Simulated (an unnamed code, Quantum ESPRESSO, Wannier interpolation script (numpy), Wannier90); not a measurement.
# ZrTi in the unnamed code and in Quantum ESPRESSO with Wannier90, part 2 of 2

Aim: run one cell of ZrTi through two programs and see how far the Hall conductivities agree.

unnamed code, and Quantum ESPRESSO with Wannier90; PBE, plane waves, spinors with spin–orbit coupling; Wannier interpolation.

So far, spin Hall conductivity: step 4 (sums over the zone) -177.

### 8. Wannier90

Level of this step: PBE plane-wave DFT on spinors with spin-orbit coupling, PseudoDojo norm-conserving fully relativistic potentials; Wannier functions (Wannier90).

The subspace is chosen for smoothness across the zone with the frozen states kept; with no localisation steps the functions are the projections of the trial orbitals on that subspace.

w.win reads:

```
num_wann = 36
num_bands = 74
exclude_bands = 1-16
dis_win_max = 49.22
dis_froz_max = 16.62
dis_num_iter = 100
dis_conv_tol = 1e-7
dis_mix_ratio = 0.8
num_iter = 0
conv_tol = 1e-6
conv_window = 4
num_print_cycles = 50
guiding_centres = true
spinors = true
spn_formatted = true
write_u_matrices = true
begin projections
f=0.000000,0.000000,0.000000:s;p;d
f=0.333333,0.666667,0.500000:s;p;d
end projections
begin unit_cell_cart
ang
 3.10899419 0.00000000 0.00000000
 -1.55449709 2.69246795 0.00000000
 0.00000000 0.00000000 4.92046700
end unit_cell_cart
begin atoms_frac
Zr 0.00000000 0.00000000 0.00000000
Ti 0.33333333 0.66666667 0.50000000
end atoms_frac
mp_grid = 5 5 3
begin kpoints
 0.0000000000 0.0000000000 0.0000000000
 0.0000000000 0.0000000000 0.3333333333
 0.0000000000 0.0000000000 0.6666666667
 ... (the rest of the uniform mesh)
end kpoints
```

On the command line:

```console
> OMP_NUM_THREADS=1 mpirun -n 4 wannier90.x w > wannier90.out
```

The program printed:

```text
[excerpt: banners, tables of k-points and intermediate centres left out]
                                    SYSTEM
                                    ------
                              Lattice Vectors (Ang)
                    a_1     3.108994   0.000000   0.000000
                    a_2    -1.554497   2.692468   0.000000
                    a_3     0.000000   0.000000   4.920467
                   Unit Cell Volume:      41.18858  (Ang^3)
                        Reciprocal-Space Vectors (Ang^-1)
                    b_1     2.020970   1.166808  -0.000000
[...]
 All done: wannier90 exiting
```

Hardware: 4 MPI ranks of Arm Neoverse V1, shared host.

Wannier90's subspace iteration was stopped at its cap, which is common practice; the check of the interpolation is the first test of the model.

Numbers from this step:

```
gauge-invariant spread : 35.21 Å²
diagonal spread        : 0.05316 Å²
off-diagonal spread    : 24.78 Å²
total spread           : 60.05 Å²
```

Interpolated by postw90 (geninterp) along a path through the zone, the model misses the run's bands near the Fermi energy by 17 meV r.m.s. (105 meV at most).

### 9. Interpolation on dense meshes

The same sums are made on Wannier90's model.

A script takes Wannier90's subspace and gauge as they are, with no iterations of its own, and reads the exact spin matrices. Pairs of states closer than 0.02 eV are damped in the spin and orbital sums (the key broadening serves the optics alone). Meshes are rounded to multiples of the Wannier mesh, and the results are averaged over the point group, which imposes its zeros and equalities. 

berry.in reads:

```
seed = w
model = wannier90
reduce_mesh = true
fermi_energy = 13.61555
temperature = 300
threads = 4
electrons = 8
meshes = 30 30 18  60 60 36  90 90 54
outer_window = 7.56 49.22
frozen_window = 7.56 16.62
broadening = 0.05
plane = -0.5 -0.5 -0.0  1 0 0  0 1 0
plane_points = 61
node_window = 0.2
node_mesh = 14
filled_bands = 8
```

On the command line:

```console
> python berry.py berry.in
```

The program printed:

```text
Wannier interpolation of Berry-phase quantities

 bands 74, functions 36, k-points 75 (5 5 3), neighbours 8
 states in the outer window: 68 to 72; frozen: 14 to 20
 subspace: Omega_I = 35.2142 A^2 [...]; least singular value of the projections 3.51e-02; [...]; share on the trial orbitals 0.9738
 total spread 60.0492 A^2
   n      centre (A)                     spread (A^2)
   1    0.0000    0.0000    0.0000     2.5659
   2    0.0000    0.0000    0.0000     2.5659
   3    0.0000    0.0000    0.0000     2.7892
   4    0.0000    0.0000    0.0000     2.7892
   5    0.0000   -0.0290    0.0000     2.7704
   6    0.0000   -0.0290    0.0000     2.7704
[...]
sums are averaged over 24 operations of the point group (12 with time reversal)
 Fermi level of the model for 8 electrons at 300 K: 13.5944 eV (-21 meV from the typed one)
 model ready after 7 s

 anomalous Hall conductivity at the Fermi level (S/cm)
   mesh            T = 0: yz          zx          xy    |  T: yz          zx          xy       seconds   points summed
   30   30   18          0.0         0.0         0.0  |         0.0         0.0         0.0      12.5     16200
   60   60   36          0.0         0.0         0.0  |         0.0         0.0         0.0       7.7      9975
   90   90   54          0.0         0.0         0.0  |         0.0         0.0         0.0      20.3     27750
 mesh 30 30 18: spin Hall z:xy x:yz y:zx    -196.9     -30.8      23.5; orbital    2846.5    5200.1    4209.8; Nernst   0.000   0.000   0.000
 mesh 60 60 36: spin Hall z:xy x:yz y:zx    -201.2     -27.7      23.4; orbital    2846.5    5201.8    4208.8; Nernst   0.000   0.000   0.000
 mesh 90 90 54: spin Hall z:xy x:yz y:zx    -199.9     -30.2      24.1; orbital    2846.1    5201.6    4208.8; Nernst   0.000   0.000   0.000
 largest part removed by the averaging on the shifted mesh 30 30 18 (noise of model and mesh): ahc 12, shc 6, ohc 4

 at the Fermi level, T = 300 K: states below 8.000, density of states 1.984 /eV a cell
[...]
plasma energies xx yy zz (eV):    3.714    3.714    3.322
[...]
spin Hall conductivity ((hbar/e) S/cm); rows current, columns field
   x         0.0        0.0        0.0
             0.0        0.0      -30.2
             0.0      -24.1        0.0
   y         0.0        0.0       30.2
             0.0        0.0        0.0
            24.1        0.0        0.0
   z         0.0     -199.9        0.0
           199.9        0.0        0.0
             0.0        0.0        0.0
 orbital (atom-centred) Hall conductivity ((hbar/e) S/cm); rows current, columns field
   x         0.0        0.0        0.0
             0.0        0.0     5201.6
             0.0    -4208.8        0.0
   y         0.0        0.0    -5201.6
             0.0        0.0        0.0
          4208.8        0.0        0.0
   z         0.0     2846.1        0.0
         -2846.1        0.0        0.0
             0.0        0.0        0.0
[...]
curvature map on 61 x 61 points: largest |Omega| x y z (A^2)        0.0        0.0        9.6

 touching points of neighbouring bands within 0.2 eV: 40 found (9 s; the search isn't exhaustive)
    k (fractional)              lower band  E-EF (eV)  Chern number
   0.0005  -0.0006  -0.4995        7       0.045 line or unresolved
   0.0004  -0.0004  -0.4859        5      -0.062 line or unresolved
   0.1478   0.0000  -0.3985        7      -0.025 line or unresolved
   0.0000   0.1478  -0.3985        7      -0.025 line or unresolved
   0.0000  -0.1400   0.3812        7       0.051 line or unresolved
  -0.1382   0.0000   0.3774        7       0.069 line or unresolved
  -0.1483   0.1483  -0.3996        7      -0.030 line or unresolved
   0.1483  -0.1483  -0.3996        7      -0.030 line or unresolved
   0.0000  -0.1265  -0.3549        7       0.170 line or unresolved
  -0.1265   0.0000  -0.3549        7       0.170 line or unresolved
   0.0000   0.1403  -0.1024        7       0.084 line or unresolved
   0.1410   0.0000  -0.1023        7       0.080 line or unresolved
   0.1819   0.0000   0.0705        7      -0.174 line or unresolved
   0.0000   0.1824   0.0695        7      -0.177 line or unresolved
   0.1583   0.1583  -0.4814        9       0.141 line or unresolved
   0.4589   0.2286   0.5000       11       0.105 line or unresolved
   0.2286   0.4589   0.5000       11       0.105 line or unresolved
  -0.3167   0.1583   0.4814        9       0.141 line or unresolved
   0.1583  -0.3167   0.4814        9       0.141 line or unresolved
  -0.3220  -0.3220   0.2567       11       0.119 line or unresolved
  -0.2619  -0.4792   0.5000       11       0.080 line or unresolved
  -0.4792  -0.2619   0.5000       11       0.080 line or unresolved
   0.3220   0.3220  -0.2567       11       0.119 line or unresolved
   0.2331   0.3013  -0.5000       11       0.098 line or unresolved
   0.3013   0.2331   0.5000       11       0.098 line or unresolved
  -0.3333  -0.3333   0.2573       11       0.112 line or unresolved
   0.1953  -0.0992  -0.0209        6      -0.143 line or unresolved
  -0.0992   0.1953  -0.0209        6      -0.143 line or unresolved
  -0.3333  -0.3333  -0.2790       10       0.075 line or unresolved
  -0.3951  -0.2147   0.5000       11       0.125 line or unresolved
  -0.2147  -0.3951   0.5000       11       0.125 line or unresolved
   0.1951  -0.0937   0.0210        6      -0.142 line or unresolved
  -0.0937   0.1951   0.0210        6      -0.142 line or unresolved
  -0.3333  -0.3333   0.2790       10       0.075 line or unresolved
   0.3220   0.3561  -0.2567       11       0.119 line or unresolved
   0.3561   0.3220  -0.2567       11       0.119 line or unresolved
  -0.3561  -0.3220  -0.2567       11       0.119 line or unresolved
  -0.3220  -0.3561  -0.2567       11       0.119 line or unresolved
   0.3220   0.3561   0.2567       11       0.119 line or unresolved
   0.3561   0.3220   0.2567       11       0.119 line or unresolved

 hybrid Wannier centres of the lowest 8 bands of the model
   normal  place   least direct gap (eV)   Z2
   b1      0.0          0.008      not separated
   b1      0.5          0.080                  0
   b2      0.0          0.008      not separated
   b2      0.5          0.080                  0
   b3      0.0          0.019                  1
   b3      0.5          0.255                  0

 done after 75 s
```

Run time: 76 s. Hardware: 4 threads; peak memory 0.42 GiB; 3.5 min of CPU time.

Counting electrons on the dense mesh moves the Fermi energy by -21 meV from the typed one; the mesh and smearing of the self-consistent run and the miss of the model all enter. All sums of the script use the moved value.

The model follows the run's bands within 1.5 eV of the Fermi energy to 17 meV r.m.s. and 105 meV at worst, inside the 50 and 400 meV that were set as limits.

On the meshes from coarse to fine the spin Hall component z:xy at 300 K reads -197, -201 and -200 (hbar/e) S/cm. The last step changes it by under 1 %, so at the Fermi energy the sum has settled for this model.

### 10. Side by side

Potentials: PAW in the unnamed code, norm-conserving in Quantum ESPRESSO. Cutoffs 420 and 966 eV, self-consistent meshes 8×8×4 and 8×8×4, smearing 0.05 and 0.05 eV.

```
                                              quantity  unnamed  Quantum ESPRESSO
                spin Hall conductivity ((hbar/e) S/cm)     -177              -200
miss along the path near the Fermi energy, r.m.s. (eV)  0.02111            0.0171
```

The runs together, line x:yz. Spin Hall conductivity, x:yz against shift of the Fermi energy, zero at the neutral filling; values in (hbar/e) S/cm:

```
shift of the Fermi energy (eV)  unnamed  Quantum ESPRESSO
                          -1.4     143               135
                          -1.2    75.5              57.9
                          -1.0    90.9              87.8
                          -0.8    46.6              62.1
                          -0.6   -68.4             -88.8
                          -0.4    31.9              44.8
                          -0.2   -28.7              -9.1
                           0.0    8.70             -30.2
                           0.2    -253              -263
                           0.4    -483              -502
                           0.6    -611              -620
                           0.8    -830              -794
                           1.0    -221              -160
                           1.2    -308              -344
                           1.4    -323              -360
```

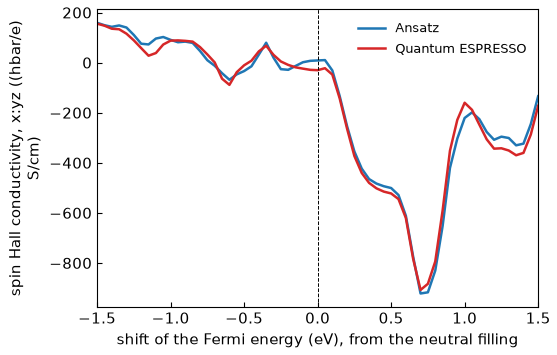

Spin Hall conductivity, x:yz against shift of the Fermi energy.

### 11. Size in conductance quanta

The volume an atom is 20.59 Å³, and its cube root, d = 2.74 Å, serves as a length scale. One conductance quantum over that length gives (e²/h)/d = 3.874×10⁻⁵ S / 2.74×10⁻⁸ cm = 1414 S/cm. The computed -200 (ħ/e) × S/cm is -0.14 of that. For a sample with a resistivity of 50 μΩ cm (σ = 2×10⁴ S/cm, a value assumed for the example) the spin Hall angle, θ = (2e/ħ) σ_s/σ, would be 2 × -200/20000 = -2 %; authors who leave out the factor 2 quote half of that.

### 12. Results

| Quantity | Value |
| --- | --- |
| spin Hall conductivity, the unnamed code | -177 (hbar/e) S/cm |
| spin Hall conductivity, Quantum ESPRESSO | -200 (hbar/e) S/cm |

In words: The spin Hall conductivities, -177 and -200, differ by 12 % of the larger. Along the transition series the intrinsic spin Hall conductivity tends to be negative up to about seven s and d electrons an atom and positive beyond, following the sign of L·S. This crystal has 4, and its sign follows the trend. Over the scan the two curves (x:yz) lie furthest apart at a shift of 0.95 eV (-303 against -229), which is 8.1 % of the larger curve's peak. Both models are summed by one script on like meshes, so this tests the states and the Wannier functions, not the sum. The spin operators differ too: projected for the unnamed code, exact for Quantum ESPRESSO. The orbital Hall values in the logs, 2553 and 2846, rest on different operators (the key l_leaves_out is set in one alone) and can't be compared. Only the intrinsic part is computed; wherever there are carriers, scattering adds side-jump and skew parts of either sign. The cell comes from a database of computed structures and need not be a phase that has been made.

[Logs and program files are shortened in this print: banners, set-up blocks, solver, clock and traceback lines can be left out without a mark of their own.]

[Logs are printed without paths, hosts, clocks, repeated set-up lines and the standing remarks that a program may print on its own settings, such as how far it seeks lower states.]

[Hosts, paths, dates, database ids (printed as entryN), source tags and the programs' standing remarks are cut or masked in the printed files.]

[Where a cell is said to come from a database of computed structures, the database is the Materials Project.]

[Lattice constants of own cells that a recipe calls measured were typed without a cited source.]

[This study's Quantum ESPRESSO runs used version 7.5.]
